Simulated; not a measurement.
# CdBr₂: simulated valence spectra at two photon energies

CdBr₂ in the hexagonal space group P6₃mc, with a = 3.985 Å and c = 12.561 Å. Calculated with the LDA functional (a plane-wave cutoff of 420 eV and 12 × 12 × 4 k-points). Each shell's density of states is weighted with its atomic cross section and its angular factor (unpolarised light, analyser at 45°) and broadened (Gaussian of 0.45 eV, Lorentzian of 0.2 eV growing by 0.08 eV per eV of depth).

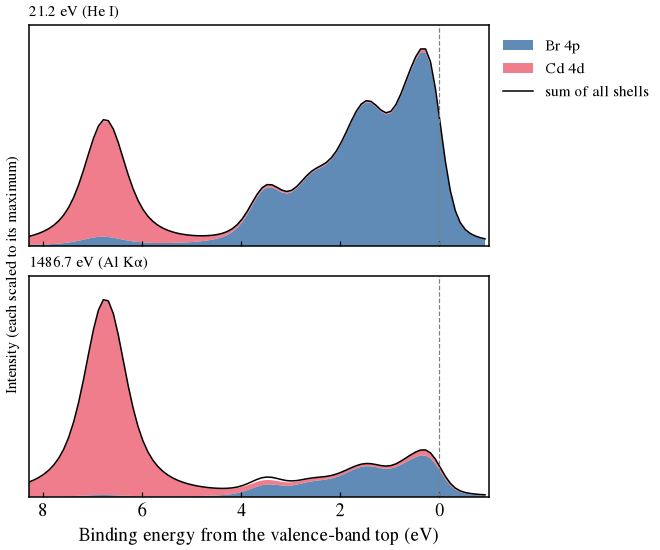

At 21.2 eV the plotted intensity is mainly Br 4p (75 %) with Cd 4d (25 %). At 1486.7 eV the plotted intensity is mainly Cd 4d (71 %) with Br 4p (27 %). The share of Cd 4d grows the most on going to the higher photon energy. Between 21.2 and 1486.7 eV the cross section per electron falls by a factor of 3600 for Br 4p and of 380 for Cd 4d. Deeper filled states (mostly Br 4s, near 13.6 eV) aren't shown.

Kohn–Sham levels stand in for ionisation energies here, which is an approximation. LDA puts filled localised shells such as Cd 4d too high; measured ones lie deeper as a rule.

Run time: 21 s on 4 threads of Arm Neoverse V1, shared host (SCF, fields at the nuclei and DOS, LDA, CdBr2, 6 atoms, k-mesh 12×12×4, cutoff 420 eV, dense mesh 12×12×4).
